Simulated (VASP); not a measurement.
# Cr (Chromium): accuracy against cost in the k-mesh and SCF solver

How sensitive are energy and pressure of Cr (Chromium) to the k-mesh and SCF solver? The series runs use PBE. The k-mesh tried: 3 3 3; 4 4 4; 6 6 6; 7 7 7; 9 9 9; 13 13 13; 16 16 16; 20 20 20. The SCF solver tried: ALGO = Normal; ALGO = Fast; ALGO = VeryFast; ALGO = All; ALGO = Damped; AMIX = 0.1, BMIX = 0.01; AMIX = 0.8; IMIX = 1, AMIX = 0.2. The start is a cell from a database of measured crystal structures.

Program: VASP 6.6.1. Level of theory: PBE, spin-polarised from a ferromagnetic start (one magnetic atom a cell); plane waves and PAW (Cr_pv). Results are calculated unless marked as measured.

## 1. The starting structure

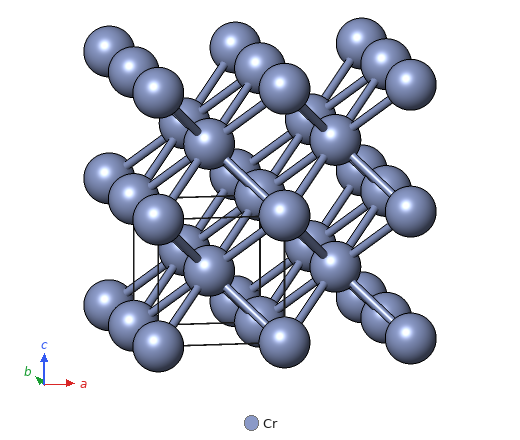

The starting structure, seen slightly off an axis (chromium light blue). 2×2×2 cells are drawn. This picture shows the conventional cell, with its axes. Some periodic images of atoms are drawn too.

## 2. K-mesh: 3 3 3

The sum over the zone converges with the mesh, fast for insulators and slowly for metals. PBE, the usual starting point, adds the gradient of the density.

The input, INCAR:

```
SYSTEM = Cr
PREC = Accurate
ENCUT = 400
EDIFF = 1E-06
NELM = 100
ISMEAR = -1
SIGMA = 0.05
LREAL = .FALSE.
ALGO = Normal
GGA = PE
NBANDS = 12
ISPIN = 2
MAGMOM = 3
LMAXMIX = 4
LORBIT = 11
LWAVE = .FALSE.
LCHARG = .FALSE.
KPAR = 2
ISIF = 2
```

The input, POSCAR:

```
Cr
1.0
   -1.4419500000      1.4419500000      1.4419500000
    1.4419500000     -1.4419500000      1.4419500000
    1.4419500000      1.4419500000     -1.4419500000
Cr
1
Direct
    0.0000000000      0.0000000000      0.0000000000
```

The input, KPOINTS:

```
Automatic mesh
0
Gamma
3 3 3
0 0 0
```

PAW data sets: Cr_pv (PBE family, release 64).

Launch:

```bash
$ mpirun -np 2 vasp_std
```

The program printed:

```text
[banner, memory and clock lines left out]
running    2 mpi-ranks, on    1 nodes
 distrk:  each k-point on    1 cores,    2 groups
 distr:  one band on    1 cores,    1 groups

 POSCAR found type information on POSCAR Cr
 POSCAR found :  1 types and       1 ions
 LDA part: xc-table for (Slater+PW92), standard interpolation
 POSCAR, INCAR and KPOINTS ok, starting setup
 FFT: planning ... GRIDC
 FFT: planning ... GRID_SOFT
 FFT: planning ... GRID
 WAVECAR not read
 entering main loop
       N       E                     dE             d eps       ncg     rms          rms(c)
DAV:   1     0.739158600286E+02    0.73916E+02   -0.62042E+03   196   0.950E+02
DAV:   2    -0.851721478494E+01   -0.82433E+02   -0.79795E+02   204   0.277E+02
DAV:   3    -0.969497986595E+01   -0.11778E+01   -0.11764E+01   204   0.394E+01
DAV:   4    -0.970138703727E+01   -0.64072E-02   -0.64071E-02   200   0.285E+00
DAV:   5    -0.970146766553E+01   -0.80628E-04   -0.80628E-04   208   0.294E-01    0.192E+01
DAV:   6    -0.914405296805E+01    0.55741E+00   -0.50280E+00   192   0.361E+01    0.395E+00
DAV:   7    -0.921813112973E+01   -0.74078E-01   -0.34183E-01   192   0.423E+00    0.276E+00
DAV:   8    -0.923182080734E+01   -0.13690E-01   -0.92863E-03   192   0.136E+00    0.854E-01
DAV:   9    -0.922370882067E+01    0.81120E-02   -0.16254E-03   200   0.660E-01    0.541E-01
DAV:  10    -0.922516863878E+01   -0.14598E-02   -0.19456E-04   192   0.191E-01    0.149E-01
DAV:  11    -0.922527606333E+01   -0.10742E-03   -0.42338E-05   196   0.954E-02    0.353E-02
DAV:  12    -0.922527854779E+01   -0.24845E-05   -0.19366E-06   172   0.175E-02    0.192E-02
DAV:  13    -0.922527551569E+01    0.30321E-05   -0.45100E-07   112   0.629E-03    0.299E-03
DAV:  14    -0.922527516703E+01    0.34866E-06   -0.59826E-08    96   0.246E-03
   1 F= -.92252752E+01 E0= -.92201044E+01  d E =-.103416E-01  mag=    -0.3693
```

The job ended after 1 s (2 MPI ranks of Intel Xeon 6975P-C (Granite Rapids), shared host; peak memory 0.21 GiB; 1.1 s of CPU time).

Lines that name or quote the potential files are left out of all logs, and their timing lines are given in words.

From OUTCAR (step 2):

```text
ion  position               nearest neighbor table
   1  0.000  0.000  0.000-

  LATTYP: Found a body centered cubic cell.
 ALAT       =     2.8839000000

 Subroutine GETGRP returns: Found 48 space group operations
 (whereof 48 operations were pure point group operations)

The static configuration has the point symmetry O_h .

 Found      4 irreducible k-points:

   k-points           NKPTS =      4   k-points in BZ     NKDIM =      4   number of bands    NBANDS=     12

   dimension x,y,z NGX =    16 NGY =   16 NGZ =   16
   dimension x,y,z NGXF=    32 NGYF=   32 NGZF=   32

   ENCUT  =  400.0 eV  29.40 Ry    5.42 a.u.   4.07  4.07  4.07*2*pi/ulx,y,z

   NELECT =      12.0000    total number of electrons

 k-points in reciprocal lattice and weights: Automatic mesh
   0.00000000  0.00000000  0.00000000       0.037
   0.33333333  0.00000000  0.00000000       0.444
   0.33333333  0.33333333  0.00000000       0.296
  -0.33333333  0.33333333  0.33333333       0.222

 average (electrostatic) potential at core
       1 -66.6729

 E-fermi :  10.6298

 spin component 1
 k-point     1 :       0.0000    0.0000    0.0000
  band No.  band energies     occupation
    ...
      3     -32.4060      1.00000
      4       2.7779      1.00000
      5       9.6178      1.00000
      6       9.6178      1.00000
      7       9.6178      1.00000
      8      11.3967      0.00000
      9      11.3967      0.00000
     10      17.3889      0.00000
     11      32.5255      0.00000
     12      32.5255      0.00000

 k-point     2 :       0.3333    0.0000    0.0000
  band No.  band energies     occupation
    ...
      2     -32.5977      1.00000
      3     -32.4080      1.00000
      4       5.9432      1.00000
      5       8.4958      1.00000
      6       9.5987      1.00000
      7      11.2996      0.00000
      8      11.5930      0.00000
      9      12.0928      0.00000
     10      17.3871      0.00000
     11      23.7355      0.00000
    ...

 k-point     3 :       0.3333    0.3333    0.0000
  band No.  band energies     occupation
    ...
      2     -32.9580      1.00000
      3     -32.5052      1.00000
      4       7.7387      1.00000
      5       8.4089      1.00000
      6       8.4089      1.00000
      7      11.7088      0.00000
      8      11.7088      0.00000
      9      17.3797      0.00000
     10      18.7501      0.00000
     11      18.7501      0.00000
    ...

 k-point     4 :      -0.3333    0.3333    0.3333
  band No.  band energies     occupation
    ...
      2     -32.8161      1.00000
      3     -32.8161      1.00000
      4       7.0767      1.00000
      5       7.4365      1.00000
      6      10.9672      0.00117
      7      10.9672      0.00117
      8      11.9232      0.00000
      9      14.9388      0.00000
     10      17.3894      0.00000
     11      24.9253      0.00000
    ...

 spin component 2
 k-point     1 :       0.0000    0.0000    0.0000
  band No.  band energies     occupation
    ...
      3     -32.7707      1.00000
      4       2.6662      1.00000
      5       9.1876      1.00000
      6       9.1876      1.00000
      7       9.1876      1.00000
      8      11.2272      0.00001
      9      11.2272      0.00001
     10      16.8858      0.00000
     11      32.4257      0.00000
     12      32.4257      0.00000

 k-point     2 :       0.3333    0.0000    0.0000
  band No.  band energies     occupation
    ...
      2     -32.9619      1.00000
      3     -32.7722      1.00000
      4       5.7625      1.00000
      5       8.0931      1.00000
      6       9.3912      1.00000
      7      11.0261      0.00036
      8      11.4091      0.00000
      9      11.6408      0.00000
     10      16.8843      0.00000
     11      23.5403      0.00000
    ...

  Total       -0.1055353     -0.1055353     -0.1055353      0.0000000     -0.0000000     -0.0000000
  in kB      -14.0993073    -14.0993073    -14.0993073      0.0000000     -0.0000000     -0.0000000
  external PRESSURE =     -14.0993073 kB  Pullay stress =       0.0000000 kB

  energy-cutoff  :      400.00
  volume of cell :       11.99
      direct lattice vectors                 reciprocal lattice vectors
    -1.441950000  1.441950000  1.441950000     0.000000000  0.346752661  0.346752661
     1.441950000 -1.441950000  1.441950000     0.346752661  0.000000000  0.346752661
     1.441950000  1.441950000 -1.441950000     0.346752661  0.346752661  0.000000000

 POSITION                                       TOTAL-FORCE (eV/Angst)
 -----------------------------------------------------------------------------------
      0.00000      0.00000      0.00000         0.000000     -0.000000     -0.000000
 -----------------------------------------------------------------------------------
    total drift:                                0.000000     -0.000000     -0.000000

  FREE ENERGIE OF THE ION-ELECTRON SYSTEM (eV)
  ---------------------------------------------------
  free  energy   TOTEN  =        -9.2252751670 eV

  energy  without entropy=       -9.2149335682  energy(sigma->0) =       -9.22010437

 total charge
# of ion       s       p       d       tot
------------------------------------------
    1        0.453   6.436   4.064  10.953

 magnetization (x)
# of ion       s       p       d       tot
------------------------------------------
    1        0.000  -0.016  -0.338  -0.354

[... 2 further parts left out ...]
```

The cell holds one magnetic atom, so no antiferromagnetic order fits into it. Experiment finds antiferromagnetic order in this phase (below 311 K, arxiv:1103.0161), so this ferromagnetic run describes another state. LASPH is off, so gradient terms of the non-spherical density inside the spheres are left out; for open d or f shells this can shift gaps and moments.

Numbers from this step:

- SCF cycles: 14
- electrons: 12
- bands: 12
- irreducible k-points: 4
- symmetry operations: 48
- free energy (TOTEN): -9.225 eV
- energy at zero smearing: -9.220 eV
- Fermi energy: 10.63 eV
- pressure: -1.410 GPa
- moment of the cell, from the last line of the log: -0.3693 μB
- metallic: yes

Spin moment in the PAW sphere by atom:

| atom | spin moment in the PAW sphere (μB) |
| --- | --- |
| Cr1 | -0.354 |

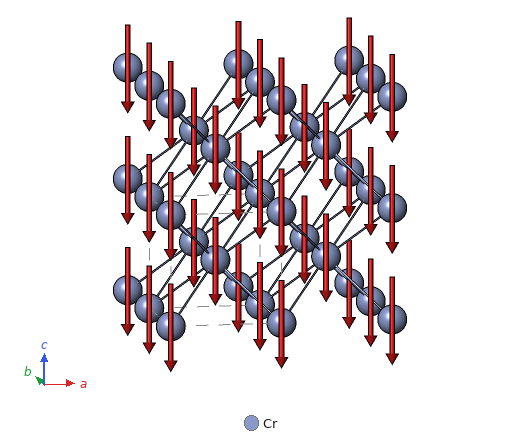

Spin moment in the PAW sphere as arrows, the longest 0.354 μB. Up and down stand for the sign. Arrows give size and sign along the axis of quantisation, drawn up and down the page. 2×2×2 conventional cells are drawn. Some periodic images of atoms are drawn too.

The series starts at -9.2201 eV an atom and -1.41 GPa, after 14 cycles in 1 s.

## 3. K-mesh: 4 4 4

INCAR is that of step 2.

POSCAR is that of step 2.

The input, KPOINTS:

```
Automatic mesh
0
Gamma
4 4 4
0 0 0
```

Launch:

```bash
$ mpirun -np 2 vasp_std
```

The program printed:

```text
[... set-up lines as in an earlier step ...]
 entering main loop
       N       E                     dE             d eps       ncg     rms          rms(c)
DAV:   1     0.699722546784E+02    0.69972E+02   -0.59488E+03   384   0.941E+02
DAV:   2    -0.873372347300E+01   -0.78706E+02   -0.76808E+02   400   0.268E+02
DAV:   3    -0.968946872365E+01   -0.95575E+00   -0.95151E+00   424   0.360E+01
DAV:   4    -0.969468888030E+01   -0.52202E-02   -0.52199E-02   412   0.256E+00
[...]
DAV:  12    -0.945428002645E+01    0.36193E-05   -0.89381E-07   288   0.897E-03    0.893E-03
DAV:  13    -0.945427804498E+01    0.19815E-05   -0.28647E-07   192   0.513E-03    0.107E-03
DAV:  14    -0.945427801650E+01    0.28474E-07   -0.20878E-08   192   0.198E-03
   1 F= -.94542780E+01 E0= -.94541722E+01  d E =-.211591E-03  mag=     0.0000
```

Run time: 1.2 s. Hardware: 2 MPI ranks; peak memory 0.2 GiB; 1.3 s of CPU time.

OUTCAR, selected parts (step 3):

```text
  Total       -0.8773251     -0.8773251     -0.8773251     -0.0000000     -0.0000000      0.0000000
  in kB     -117.2088893   -117.2088893   -117.2088893     -0.0000000     -0.0000000      0.0000000
  external PRESSURE =    -117.2088893 kB  Pullay stress =       0.0000000 kB

 POSITION                                       TOTAL-FORCE (eV/Angst)
 -----------------------------------------------------------------------------------
      0.00000      0.00000      0.00000         0.000000      0.000000     -0.000000
 -----------------------------------------------------------------------------------
    total drift:                                0.000000      0.000000     -0.000000

  FREE ENERGIE OF THE ION-ELECTRON SYSTEM (eV)
  ---------------------------------------------------
  free  energy   TOTEN  =        -9.4542780165 eV

  energy  without entropy=       -9.4540664258  energy(sigma->0) =       -9.45417222

 magnetization (x)
# of ion       s       p       d       tot
------------------------------------------
    1       -0.000   0.000   0.000   0.000

[... 1 part as in an earlier step ...]

[... 2 further parts left out ...]
[key lines of the parts left out:]
E-fermi :  10.5641
```

The moments of the start collapse, so the state is non-magnetic; other starts or orders were not tried.

Against the run before the energy moves by -234.07 meV an atom and the pressure by -10.31 GPa, after 14 cycles in 1.2 s.

## 4. K-mesh: 6 6 6

INCAR is that of step 3.

POSCAR is that of step 3.

The input, KPOINTS:

```
Automatic mesh
0
Gamma
6 6 6
0 0 0
```

Launch:

```bash
$ mpirun -np 2 vasp_std
```

The program printed:

```text
[... set-up lines as in an earlier step ...]
 entering main loop
       N       E                     dE             d eps       ncg     rms          rms(c)
DAV:   1     0.686932294869E+02    0.68693E+02   -0.59938E+03   776   0.947E+02
DAV:   2    -0.876699233086E+01   -0.77460E+02   -0.74444E+02   792   0.267E+02
DAV:   3    -0.972473787845E+01   -0.95775E+00   -0.95290E+00   852   0.363E+01
DAV:   4    -0.972958654056E+01   -0.48487E-02   -0.48485E-02   828   0.252E+00
[...]
DAV:  10    -0.954395085223E+01   -0.36407E-03   -0.35754E-04   800   0.200E-01    0.462E-02
DAV:  11    -0.954396023829E+01   -0.93861E-05   -0.21723E-05   812   0.425E-02    0.213E-02
DAV:  12    -0.954395948228E+01    0.75601E-06   -0.79522E-07   572   0.782E-03
   1 F= -.95439595E+01 E0= -.95419077E+01  d E =-.410356E-02  mag=     0.0000
```

It took 1.2 s on 2 MPI ranks; peak memory 0.21 GiB.

Parts of OUTCAR (step 4):

```text
  Total       -0.9157205     -0.9157205     -0.9157205     -0.0000000      0.0000000     -0.0000000
  in kB     -122.3384391   -122.3384391   -122.3384391     -0.0000000      0.0000000     -0.0000000
  external PRESSURE =    -122.3384391 kB  Pullay stress =       0.0000000 kB

 POSITION                                       TOTAL-FORCE (eV/Angst)
 -----------------------------------------------------------------------------------
      0.00000      0.00000      0.00000         0.000000      0.000000      0.000000
 -----------------------------------------------------------------------------------
    total drift:                                0.000000      0.000000     -0.000000

  FREE ENERGIE OF THE ION-ELECTRON SYSTEM (eV)
  ---------------------------------------------------
  free  energy   TOTEN  =        -9.5439594823 eV

  energy  without entropy=       -9.5398559189  energy(sigma->0) =       -9.54190770

 magnetization (x)
# of ion       s       p       d       tot
------------------------------------------
    1        0.000  -0.000   0.000   0.000

[... 1 part as in an earlier step ...]

[... 2 further parts left out ...]
[key lines of the parts left out:]
E-fermi :  10.4890
```

Against the run before the energy moves by -87.74 meV an atom and the pressure by -0.51 GPa, after 12 cycles in 1.2 s.

## 5. K-mesh: 7 7 7

INCAR is that of step 4.

POSCAR is that of step 4.

The input, KPOINTS:

```
Automatic mesh
0
Gamma
7 7 7
0 0 0
```

Launch:

```bash
$ mpirun -np 2 vasp_std
```

The program printed:

```text
[... set-up lines as in an earlier step ...]
 entering main loop
       N       E                     dE             d eps       ncg     rms          rms(c)
DAV:   1     0.681553081575E+02    0.68155E+02   -0.59341E+03   988   0.934E+02
DAV:   2    -0.871581415991E+01   -0.76871E+02   -0.74179E+02   976   0.268E+02
DAV:   3    -0.974080452435E+01   -0.10250E+01   -0.10207E+01  1084   0.367E+01
DAV:   4    -0.974592022025E+01   -0.51157E-02   -0.51156E-02  1012   0.256E+00
[...]
DAV:  11    -0.947777325218E+01   -0.10881E-04   -0.13937E-05  1056   0.364E-02    0.207E-02
DAV:  12    -0.947777039494E+01    0.28572E-05   -0.28337E-06   924   0.179E-02    0.482E-03
DAV:  13    -0.947777028732E+01    0.10761E-06   -0.80994E-07   608   0.104E-02
   1 F= -.94777703E+01 E0= -.94714208E+01  d E =-.126990E-01  mag=     0.0005
```

It took 1.4 s on 2 MPI ranks; peak memory 0.21 GiB.

From OUTCAR (step 5):

```text
  Total       -0.8229053     -0.8229053     -0.8229053     -0.0000000     -0.0000000     -0.0000000
  in kB     -109.9385140   -109.9385140   -109.9385140     -0.0000000     -0.0000000     -0.0000000
  external PRESSURE =    -109.9385140 kB  Pullay stress =       0.0000000 kB

  FREE ENERGIE OF THE ION-ELECTRON SYSTEM (eV)
  ---------------------------------------------------
  free  energy   TOTEN  =        -9.4777702873 eV

  energy  without entropy=       -9.4650713261  energy(sigma->0) =       -9.47142081

 magnetization (x)
# of ion       s       p       d       tot
------------------------------------------
    1       -0.000   0.000   0.001   0.001

[... 2 parts as in an earlier step ...]

[... 2 further parts left out ...]
[key lines of the parts left out:]
E-fermi :  10.5283
```

Against the run before the energy moves by +70.49 meV an atom and the pressure by +1.24 GPa, after 13 cycles in 1.4 s.

## 6. K-mesh: 9 9 9

INCAR is that of step 5.

POSCAR is that of step 5.

The input, KPOINTS:

```
Automatic mesh
0
Gamma
9 9 9
0 0 0
```

Launch:

```bash
$ mpirun -np 2 vasp_std
```

The program printed:

```text
[... set-up lines as in an earlier step ...]
 entering main loop
       N       E                     dE             d eps       ncg     rms          rms(c)
DAV:   1     0.686330580681E+02    0.68633E+02   -0.60874E+03  1692   0.947E+02
DAV:   2    -0.869799375654E+01   -0.77331E+02   -0.74729E+02  1736   0.268E+02
DAV:   3    -0.974183373930E+01   -0.10438E+01   -0.10391E+01  1884   0.373E+01
DAV:   4    -0.974710921858E+01   -0.52755E-02   -0.52754E-02  1776   0.260E+00
[...]
DAV:  12    -0.950757437991E+01    0.12916E-05   -0.34408E-06  1468   0.158E-02    0.561E-03
DAV:  13    -0.950757307595E+01    0.13040E-05   -0.77503E-07  1056   0.962E-03    0.326E-03
DAV:  14    -0.950757291576E+01    0.16018E-06   -0.63559E-08   840   0.347E-03
   1 F= -.95075729E+01 E0= -.95037397E+01  d E =-.766647E-02  mag=    -0.0000
```

The job ended after 1.6 s (2 MPI ranks; peak memory 0.21 GiB).

OUTCAR, selected parts (step 6):

```text
  Total       -0.8211129     -0.8211129     -0.8211129      0.0000000      0.0000000     -0.0000000
  in kB     -109.6990490   -109.6990490   -109.6990490      0.0000000      0.0000000     -0.0000000
  external PRESSURE =    -109.6990490 kB  Pullay stress =       0.0000000 kB

 POSITION                                       TOTAL-FORCE (eV/Angst)
 -----------------------------------------------------------------------------------
      0.00000      0.00000      0.00000         0.000000      0.000000      0.000000
 -----------------------------------------------------------------------------------
    total drift:                               -0.000000     -0.000000     -0.000000

  FREE ENERGIE OF THE ION-ELECTRON SYSTEM (eV)
  ---------------------------------------------------
  free  energy   TOTEN  =        -9.5075729158 eV

  energy  without entropy=       -9.4999064487  energy(sigma->0) =       -9.50373968

 magnetization (x)
# of ion       s       p       d       tot
------------------------------------------
    1       -0.000  -0.000   0.000   0.000

[... 1 part as in an earlier step ...]

[... 2 further parts left out ...]
[key lines of the parts left out:]
E-fermi :  10.4566
```

Against the run before the energy moves by -32.32 meV an atom and the pressure by +0.02 GPa, after 14 cycles in 1.6 s.

(Continued in part 2 of 3.)

[Lines on the potential files, build, host, timing and source positions are cut from VASP's logs without a mark.]

[Logs are printed without paths, hosts, clocks, repeated set-up lines and the standing remarks that a program may print on its own settings, such as how far it seeks lower states.]

[Hosts, paths, dates, database ids (printed as entryN), source tags and the programs' standing remarks are cut or masked in the printed files.]

[A measured line is paired with the nearest computed mode of its activity, which favours agreement.]

[In band tables of VASP the shares of atoms and orbitals are scaled to a sum of 1 inside the atoms' spheres.]
